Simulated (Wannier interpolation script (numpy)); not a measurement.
# Spin Hall conductivity of RhPt by two programs

RhPt (space group R3̄m, No. 166), a = 2.741 Å and c = 13.429 Å. The same cell went through two programs with PBEsol and spin–orbit coupling: the unnamed code with PAW potentials and a cutoff of 420 eV, Quantum ESPRESSO with norm-conserving potentials and 1020 eV. Both sets of Wannier functions (6 × 6 × 6 k-points) were summed by one script, so the plot compares the states and their Wannier functions, not the sum. σ^z_xy is the flow along x of spin along z, driven by a field along y. Values are in (ħ/e) S/cm and double in the other common unit, ħ/2e. Here x lies along a and z along c.

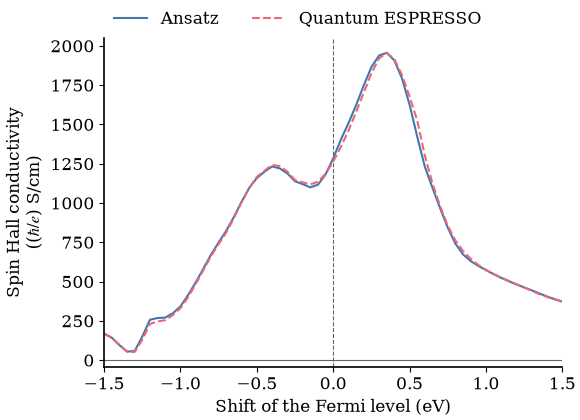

At the Fermi level the spin Hall conductivity σ^z_xy is 1280 with the unnamed code and 1260 (ħ/e) S/cm with Quantum ESPRESSO. Over the range shown the curves lie at most 103 (ħ/e) S/cm apart, at +0.55 eV, or 5 % of the largest value. Impurity scattering (skew scattering, side jump) isn't included. The structure is taken as given: this run doesn't tell whether it is the form that the compound takes at room conditions.

Values given without a source come from calculations.

Wall times in the study that this comes from, which may hold more runs than are used here (PBEsol, spin-orbit, PtRh, 2 atoms), on shared hosts:

| program | run | k-mesh | cutoff | hardware | wall time |
| --- | --- | --- | --- | --- | --- |
| Wannier interpolation script | sums over meshes up to 54×54×54 | 6×6×6 | 420 eV | 2 threads of Arm Neoverse V2 | 84 s |
| Quantum ESPRESSO's pw.x | SCF | 9×9×9 | 1020.4 eV | 2 MPI ranks of Arm Neoverse V2 | 6.8 min |
| Quantum ESPRESSO's pw.x | states at fixed density | 6×6×6 | 1020.4 eV | 2 MPI ranks of Arm Neoverse V2 | 20 min |
| Wannier interpolation script | sums over meshes up to 54×54×54 | 6×6×6 | 1020.4 eV | 2 threads of Arm Neoverse V2 | 56 s |

Each time is that of one step. Some steps read the files of earlier runs, which need not all be listed here.
